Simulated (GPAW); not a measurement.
# PBE/dzp (scalar-relativistic datasets) run of C2H3F (SMILES C=CF)

Wanted: the charge distribution of C2H3F. The job is set up through an ASE script.

The results are computed with GPAW 26.7.0.

5 further runs of the same task are left out: 3 that didn't finish, 2 set aside as unsound or not needed.

**Measured values to compare with.**

NIST CCCBDB quotes, for the gas: dipole moment 1.43 D.

How close the calculation comes is told below.

## 1. Starting point

C2H3F: 6 atoms, total charge 0, spin state singlet. As SMILES, `C=CF`. The shape is that of a PBE0-D4/def2-TZVP optimisation.

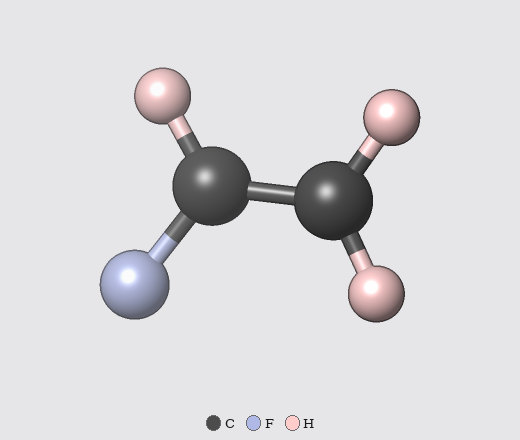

The structure, seen from a chosen angle (carbon dark grey, fluorine light blue, hydrogen pink).

## 2. The charge distribution at PBE/dzp (scalar-relativistic datasets)

The input, run.py:

```python
import numpy as np
from ase import Atoms
from ase.units import Bohr, Debye
from gpaw import GPAW

positions_bohr = np.array(
              [[ -1.013271,   0.144375,  -0.836771],
               [  0.925966,  -0.030803,   0.711671],
               [  1.825853,  -2.253309,   1.503277],
               [ -1.972685,  -1.518017,  -1.543150],
               [ -1.663337,   1.991960,  -1.416728],
               [  1.976842,   1.544662,   1.494206]])
mol = Atoms('CCFHHH', positions=positions_bohr * Bohr)
mol.center(vacuum=4.5)

calc = GPAW(mode='lcao', xc='PBE', basis='dzp', maxiter=150, h=0.18, txt='-')
mol.calc = calc

energy = mol.get_potential_energy()
print(f'Energy: {energy:.5f} eV')
forces = mol.get_forces()
print('Forces (eV/Ang)')
for symbol, f in zip(mol.symbols, forces):
    print(f'{symbol:2} {f[0]:9.4f} {f[1]:9.4f} {f[2]:9.4f}')
dipole = mol.get_dipole_moment() / Debye
print(f'Dipole = {np.linalg.norm(dipole):.3f} D')
homo, lumo = calc.get_homo_lumo()
print(f'HOMO = {homo:.3f} eV')
print(f'LUMO                    {lumo:.3f} eV')
print(f'Gap                     {lumo - homo:.3f} eV')
```

Run with:

```
$ python3 run.py
```

What it wrote:

```text
__  _  _
 | _ |_)|_||  |
 |__||  | ||/\| - 26.7.0

units:  Angstrom and eV
cores:  1
OpenMP: False

Versions:
  Python: 3.12.14
  ASE:    3.29.0
  Numpy:  2.5.5
  Scipy:  1.18.1
  Libxc:  7.0.0

Input parameters:
  mode=LCAO(),
  basis={'default': 'dzp'},
  h=0.18,
  maxiter=150,
  xc=XC(name='PBE')
        .--------------------------.
       /|                          |
      / |                          |
     /  |                          |
    /   |                          |
   /    |                          |
  /     |                          |
 *      |                          |
 |      |            H             |
 |      |          C               |
 |      |        C  F              |
 |      |      H                   |
 |      |                          |
 |      .--------------------------.
 |     /                          /
 |    /                          /
 |   /                          /
 |  /                          /
 | /                          /
 |/                          /
 *--------------------------*

Atoms  # Å, Bohr magnetons
|   | symbol |        x |        y |        z |    initial magnetic moments |
|---|--------|----------|----------|----------|-----------------------------|
| 0 |      C | 5.007700 | 5.768800 | 4.873800 | ( 0.0000,  0.0000,  0.0000) |
| 1 |      C | 6.033900 | 5.676100 | 5.693200 | ( 0.0000,  0.0000,  0.0000) |
| 2 |      F | 6.510100 | 4.500000 | 6.112100 | ( 0.0000,  0.0000,  0.0000) |
| 3 |      H | 4.500000 | 4.889100 | 4.500000 | ( 0.0000,  0.0000,  0.0000) |
| 4 |      H | 4.663700 | 6.746500 | 4.566900 | ( 0.0000,  0.0000,  0.0000) |
| 5 |      H | 6.590000 | 6.509800 | 6.107300 | ( 0.0000,  0.0000,  0.0000) |

Unit cell  # Å
| periodic |         x |         y |         z |   lengths |    angles |
|----------|-----------|-----------|-----------|-----------|-----------|
|       no | 11.090000 |  0.000000 |  0.000000 | 11.090000 | 90.000000 |
|       no |  0.000000 | 11.246500 |  0.000000 | 11.246500 | 90.000000 |
|       no |  0.000000 |  0.000000 | 10.612100 | 10.612100 | 90.000000 |

Number of symmetries: 1
Symmetry operations  # r_c * U_cc + t_c -> r_c
|   | kind |            matrix            |
|---|------|------------------------------|
| 0 |  E   |  1, 0, 0,  0, 1, 0,  0, 0, 1 |

BZ-sampling:
  Number of BZ points: 1
  Number of IBZ points: 1

  Monkhorst-Pack size: [1, 1, 1]
  Monkhorst-Pack shift: [0, 0, 0]

K-points  # in reciprocal-cell coordinates
|   |                                coordinates |     weight |
|---|--------------------------------------------|------------|
| 0 | (  0.00000000,   0.00000000,   0.00000000) | 1.00000000 |

basis functions: 54
Spin-components: 1 (collinear spins)
Bands:           15
Projectors:      24
Spin-degeneracy: 2
Datatype:        <class 'float'>

  Storage: CPU
  Wave functions: 6_480 bytes (6_480 per core)

Parallelization:
  kpt:    1
  domain: 1
  band:   1

Density:
  Valence electrons: 18.0
  Components: 1
  Grid points: [60 64 60]
  Charge: 0.0  # |e|

Potential:
  Grid points: [60 64 60]

species:
  C:
    name:    Carbon
    Z:       6.0
    valence: 4
    core:    2
    charge:  0.0  # [|e|]
    file:    C.PBE.gz
    compensation charges:
      type: gauss
      rc: 0.20  # [Å]
      lmax: 2
    cutoffs:
      filter: 1.14  # [Å]
      core: 1.14  # [Å]
    projectors
    | kind |    occ | energy [eV] | rcut [Å] |
    |------|--------|-------------|----------|
    |   2s |  2.000 |     -13.751 |    0.635 |
    |   2p |  2.000 |      -5.284 |    0.635 |
    |    s |        |      13.461 |    0.635 |
    |    p |        |      21.927 |    0.635 |
    |    d |        |       0.000 |    0.635 |

    LCAO basis set for C:
      Name: dzp
      File: C.dzp.basis.gz
      Number of radial functions: 5
      Number of spherical harmonics: 13
        l=0, rc=5.5469 Bohr: 2s-sz confined orbital
        l=1, rc=6.6719 Bohr: 2p-sz confined orbital
        l=0, rc=3.0312 Bohr: 2s-dz split-valence wave
        l=1, rc=3.7500 Bohr: 2p-dz split-valence wave
        l=2, rc=6.6719 Bohr: d-type Gaussian polarization
      Number of RI-basis functions 0

  F:
    name:    Fluorine
    Z:       9.0
    valence: 7
    core:    2
    charge:  0.0  # [|e|]
    file:    F.PBE.gz
    compensation charges:
      type: gauss
      rc: 0.20  # [Å]
      lmax: 2
    cutoffs:
      filter: 1.14  # [Å]
      core: 0.74  # [Å]
    projectors
    | kind |    occ | energy [eV] | rcut [Å] |
    |------|--------|-------------|----------|
    |   2s |  2.000 |     -29.898 |    0.635 |
    |   2p |  5.000 |     -11.110 |    0.635 |
    |    s |        |      -2.687 |    0.635 |
    |    p |        |      16.102 |    0.635 |
    |    d |        |       0.000 |    0.635 |

    LCAO basis set for F:
      Name: dzp
      File: F.dzp.basis.gz
      Number of radial functions: 5
      Number of spherical harmonics: 13
        l=0, rc=3.8594 Bohr: 2s-sz confined orbital
        l=1, rc=4.8750 Bohr: 2p-sz confined orbital
        l=0, rc=2.0156 Bohr: 2s-dz split-valence wave
        l=1, rc=2.6094 Bohr: 2p-dz split-valence wave
        l=2, rc=4.8750 Bohr: d-type Gaussian polarization
      Number of RI-basis functions 0

  H:
    name:    Hydrogen
    Z:       1.0
    valence: 1
    core:    0
    charge:  0.0  # [|e|]
    file:    H.PBE.gz
    compensation charges:
      type: gauss
      rc: 0.15  # [Å]
      lmax: 2
    cutoffs:
      filter: 0.85  # [Å]
      core: 0.53  # [Å]
    projectors
    | kind |    occ | energy [eV] | rcut [Å] |
    |------|--------|-------------|----------|
    |   1s |  1.000 |      -6.494 |    0.476 |
    |    s |        |      20.717 |    0.476 |
    |    p |        |       0.000 |    0.476 |

    LCAO basis set for H:
      Name: dzp
      File: H.dzp.basis.gz
      Number of radial functions: 3
      Number of spherical harmonics: 5
        l=0, rc=6.4219 Bohr: 1s-sz confined orbital
        l=0, rc=3.6094 Bohr: 1s-dz split-valence wave
        l=1, rc=6.4219 Bohr: p-type Gaussian polarization
      Number of RI-basis functions 0

Reference energy: -4806.807503  # eV

eigensolver:
  <gpaw.new.lcao.eigensolver.LCAOEigensolver object at 0x7fd1ba133b30>
density mixing:
  MSR1-Mixer
  Pratt-step length: 0.05
  Maximum mixing coefficient: 0.75
  Old densities: 10
  SVD Regularization: 0.005
  Good broyden scale: 1.0
  Trust region scale: 1.0
  Backstep threshold: 4.0
  History deletion threshold: 6.0
  Fourier metric: weight=20.0, sigma=0.015

occupation numbers:
  # Zero width

FastPoissonSolver using
    Stencil: 6*3+1=19 point O(h^6) finite-difference Laplacian
    FFT axes: []
    FST axes: [np.int64(0), np.int64(2), np.int64(1)]

xc functional:
  name: PBE with 2 nearest neighbor stencil
interpolation: tri-quintic # 5. degree polynomial

        .--------------------------.
       /|                          |
      / |                          |
     /  |                          |
    /   |                          |
   /    |                          |
  /     |                          |
 *      |                          |
 |      |            H             |
 |      |          C               |
 |      |        C  F              |
 |      |      H                   |
 |      |                          |
 |      .--------------------------.
 |     /                          /
 |    /                          /
 |   /                          /
 |  /                          /
 | /                          /
 |/                          /
 *--------------------------*

Atoms  # Å, Bohr magnetons
|   | symbol |        x |        y |        z |    initial magnetic moments |
|---|--------|----------|----------|----------|-----------------------------|
| 0 |      C | 5.007700 | 5.768800 | 4.873800 | ( 0.0000,  0.0000,  0.0000) |
| 1 |      C | 6.033900 | 5.676100 | 5.693200 | ( 0.0000,  0.0000,  0.0000) |
| 2 |      F | 6.510100 | 4.500000 | 6.112100 | ( 0.0000,  0.0000,  0.0000) |
| 3 |      H | 4.500000 | 4.889100 | 4.500000 | ( 0.0000,  0.0000,  0.0000) |
| 4 |      H | 4.663700 | 6.746500 | 4.566900 | ( 0.0000,  0.0000,  0.0000) |
| 5 |      H | 6.590000 | 6.509800 | 6.107300 | ( 0.0000,  0.0000,  0.0000) |

Unit cell  # Å
| periodic |         x |         y |         z |   lengths |    angles |
|----------|-----------|-----------|-----------|-----------|-----------|
|       no | 11.090000 |  0.000000 |  0.000000 | 11.090000 | 90.000000 |
|       no |  0.000000 | 11.246500 |  0.000000 | 11.246500 | 90.000000 |
|       no |  0.000000 |  0.000000 | 10.612100 | 10.612100 | 90.000000 |

Number of symmetries: 1
Symmetry operations  # r_c * U_cc + t_c -> r_c
|   | kind |            matrix            |
|---|------|------------------------------|
| 0 |  E   |  1, 0, 0,  0, 1, 0,  0, 0, 1 |

BZ-sampling:
  Number of BZ points: 1
  Number of IBZ points: 1

  Monkhorst-Pack size: [1, 1, 1]
  Monkhorst-Pack shift: [0, 0, 0]

K-points  # in reciprocal-cell coordinates
|   |                                coordinates |     weight |
|---|--------------------------------------------|------------|
| 0 | (  0.00000000,   0.00000000,   0.00000000) | 1.00000000 |

basis functions: 54
Spin-components: 1 (collinear spins)
Bands:           15
Projectors:      24
Spin-degeneracy: 2
Datatype:        <class 'float'>

  Storage: CPU
  Wave functions: 6_480 bytes (6_480 per core)

Parallelization:
  kpt:    1
  domain: 1
  band:   1

Density:
  Valence electrons: 18.0
  Components: 1
  Grid points: [60 64 60]
  Charge: 0.0  # |e|

Potential:
  Grid points: [60 64 60]

species:
  C:
    name:    Carbon
    Z:       6.0
    valence: 4
    core:    2
    charge:  0.0  # [|e|]
    file:    C.PBE.gz
    compensation charges:
      type: gauss
      rc: 0.20  # [Å]
      lmax: 2
    cutoffs:
      filter: 1.14  # [Å]
      core: 1.14  # [Å]
    projectors
    | kind |    occ | energy [eV] | rcut [Å] |
    |------|--------|-------------|----------|
    |   2s |  2.000 |     -13.751 |    0.635 |
    |   2p |  2.000 |      -5.284 |    0.635 |
    |    s |        |      13.461 |    0.635 |
    |    p |        |      21.927 |    0.635 |
    |    d |        |       0.000 |    0.635 |

    LCAO basis set for C:
      Name: dzp
      File: C.dzp.basis.gz
      Number of radial functions: 5
      Number of spherical harmonics: 13
        l=0, rc=5.5469 Bohr: 2s-sz confined orbital
        l=1, rc=6.6719 Bohr: 2p-sz confined orbital
        l=0, rc=3.0312 Bohr: 2s-dz split-valence wave
        l=1, rc=3.7500 Bohr: 2p-dz split-valence wave
        l=2, rc=6.6719 Bohr: d-type Gaussian polarization
      Number of RI-basis functions 0

  F:
    name:    Fluorine
    Z:       9.0
    valence: 7
    core:    2
    charge:  0.0  # [|e|]
    file:    F.PBE.gz
    compensation charges:
      type: gauss
      rc: 0.20  # [Å]
      lmax: 2
    cutoffs:
      filter: 1.14  # [Å]
      core: 0.74  # [Å]
    projectors
    | kind |    occ | energy [eV] | rcut [Å] |
    |------|--------|-------------|----------|
    |   2s |  2.000 |     -29.898 |    0.635 |
    |   2p |  5.000 |     -11.110 |    0.635 |
    |    s |        |      -2.687 |    0.635 |
    |    p |        |      16.102 |    0.635 |
    |    d |        |       0.000 |    0.635 |

    LCAO basis set for F:
      Name: dzp
      File: F.dzp.basis.gz
      Number of radial functions: 5
      Number of spherical harmonics: 13
        l=0, rc=3.8594 Bohr: 2s-sz confined orbital
        l=1, rc=4.8750 Bohr: 2p-sz confined orbital
        l=0, rc=2.0156 Bohr: 2s-dz split-valence wave
        l=1, rc=2.6094 Bohr: 2p-dz split-valence wave
        l=2, rc=4.8750 Bohr: d-type Gaussian polarization
      Number of RI-basis functions 0

  H:
    name:    Hydrogen
    Z:       1.0
    valence: 1
    core:    0
    charge:  0.0  # [|e|]
    file:    H.PBE.gz
    compensation charges:
      type: gauss
      rc: 0.15  # [Å]
      lmax: 2
    cutoffs:
      filter: 0.85  # [Å]
      core: 0.53  # [Å]
    projectors
    | kind |    occ | energy [eV] | rcut [Å] |
    |------|--------|-------------|----------|
    |   1s |  1.000 |      -6.494 |    0.476 |
    |    s |        |      20.717 |    0.476 |
    |    p |        |       0.000 |    0.476 |

    LCAO basis set for H:
      Name: dzp
      File: H.dzp.basis.gz
      Number of radial functions: 3
      Number of spherical harmonics: 5
        l=0, rc=6.4219 Bohr: 1s-sz confined orbital
        l=0, rc=3.6094 Bohr: 1s-dz split-valence wave
        l=1, rc=6.4219 Bohr: p-type Gaussian polarization
      Number of RI-basis functions 0

Reference energy: -4806.807503  # eV

eigensolver:
  <gpaw.new.lcao.eigensolver.LCAOEigensolver object at 0x7fd1ba17bb30>
density mixing:
  MSR1-Mixer
  Pratt-step length: 0.05
  Maximum mixing coefficient: 0.75
  Old densities: 10
  SVD Regularization: 0.005
  Good broyden scale: 1.0
  Trust region scale: 1.0
  Backstep threshold: 4.0
  History deletion threshold: 6.0
  Fourier metric: weight=20.0, sigma=0.015

occupation numbers:
  # Zero width

FastPoissonSolver using
    Stencil: 6*3+1=19 point O(h^6) finite-difference Laplacian
    FFT axes: []
    FST axes: [np.int64(0), np.int64(2), np.int64(1)]

xc functional:
  name: PBE with 2 nearest neighbor stencil
interpolation: tri-quintic # 5. degree polynomial

Initialization done in: 13.221 s

convergence criteria:
- Maximum [total energy] change in last 3 cyles: 0.0005 eV / valence electron
- Maximum integral of absolute [dens]ity change: 0.0001 electrons / valence electron
- Maximum integral of absolute [eigenst]ate change: 4e-08 eV^2 / valence electron
maximum number of iterations: 150

SCF iterations
|iter     |     time |      energy | eigst |  dens |
|---------|----------|-------------|-------|-------|
|iter:   1| 00:00:14 |  -32.145514 |      c|       |
|iter:   2| 00:00:16 |  -31.868840 |      c| -0.83 |
|iter:   3| 00:00:18 |  -30.774430 |      c| -0.87 |
|iter:   4| 00:00:19 |  -30.729695 |      c| -1.45 |
|iter:   5| 00:00:21 |  -30.721209 |      c| -1.96 |
|iter:   6| 00:00:22 |  -30.720965c|      c| -2.31 |
|iter:   7| 00:00:23 |  -30.720975c|      c| -3.01 |
|iter:   8| 00:00:25 |  -30.720975c|      c| -3.82 |
|iter:   9| 00:00:27 |  -30.720975c|      c| -4.36c|

Converged in 9 steps
SCF loop duration: 13.004 s (1.445 s/step)
Energy contributions relative to reference atoms: (reference = -4806.807503)

Energy contributions:
  Kinetic:          30.309353
  Coulomb:         -31.828484
  Zero:              0.381701
  External:          0.000000
  Xc:              -29.583546
  Entropy:           0.000000
  Spinorbit:         0.000000
  ----------------------------
  Free energy:     -30.720975
  Extrapolated:    -30.720975

dipole moment: (-0.053744, 0.197509, -0.049453)  # |e|*Ang

Fermi level: -3.326
Eigenvalues  # (at kpt = [0.000, 0.000, 0.000])
| band index |      eig [eV] | occ [0-2] |
|------------|---------------|-----------|
|          0 |       -30.545 |     2.000 |
|          1 |       -19.035 |     2.000 |
|          2 |       -14.856 |     2.000 |
|          3 |       -12.831 |     2.000 |
|          4 |       -11.613 |     2.000 |
|          5 |       -10.771 |     2.000 |
|          6 |        -9.791 |     2.000 |
|          7 |        -8.499 |     2.000 |
|          8 |        -6.237 |     2.000 |
|          9 |        -0.414 |     0.000 |
|         10 |         2.218 |     0.000 |
|         11 |         2.774 |     0.000 |
|         12 |         3.175 |     0.000 |
|         13 |         5.056 |     0.000 |
|         14 |         8.079 |     0.000 |

Gap: 5.822 eV
Transition (v -> c):
  (s=0, k=0, n=8, [0.00, 0.00, 0.00]) -> (s=0, k=0, n=9, [0.00, 0.00, 0.00])
No difference between direct/indirect transitions
vacuum-level: 0.000  # V
Energy: -30.72098 eV

Forces  # eV/Ang
|        x |        y |        z |
|----------|----------|----------|
| -0.55323 |  0.11049 | -0.44958 |  # C    0
|  0.29083 |  0.13832 |  0.25378 |  # C    1
|  0.52360 | -1.14474 |  0.35294 |  # F    2
| -0.37952 | -0.67408 | -0.28058 |  # H    3
| -0.27061 |  0.75198 | -0.25464 |  # H    4
|  0.45030 |  0.77573 |  0.33179 |  # H    5

Force computation time: 0.604  # s
Forces (eV/Ang)
C    -0.5532    0.1105   -0.4496
C     0.2908    0.1383    0.2538
F     0.5236   -1.1447    0.3529
H    -0.3795   -0.6741   -0.2806
H    -0.2706    0.7520   -0.2546
H     0.4503    0.7757    0.3318
Dipole = 1.011 D
HOMO = -6.237 eV
LUMO                    -0.414 eV
Gap                     5.822 eV
```

It took 28 s on 1 thread of Intel Xeon at 2.50GHz (Skylake/Cascade Lake), shared host; peak memory 0.56 GiB.

## 3. Summary of results

Level: PBE/dzp (scalar-relativistic datasets).

```
                                              quantity        value
energy as printed (from the program's reference atoms)  -30.7210 eV
                                         dipole moment       1.01 D
                                           HOMO energy     -6.24 eV
                                           LUMO energy     -0.41 eV
                                         HOMO–LUMO gap      5.82 eV
                              largest force on an atom   1.307 eV/Å
```

The largest force is 1.31 eV/Å: the shape isn't a stationary point for this species at this level. The measured dipole moment is 1.43 D (NIST CCCBDB); the computed value is 0.42 D (29 %) too low.
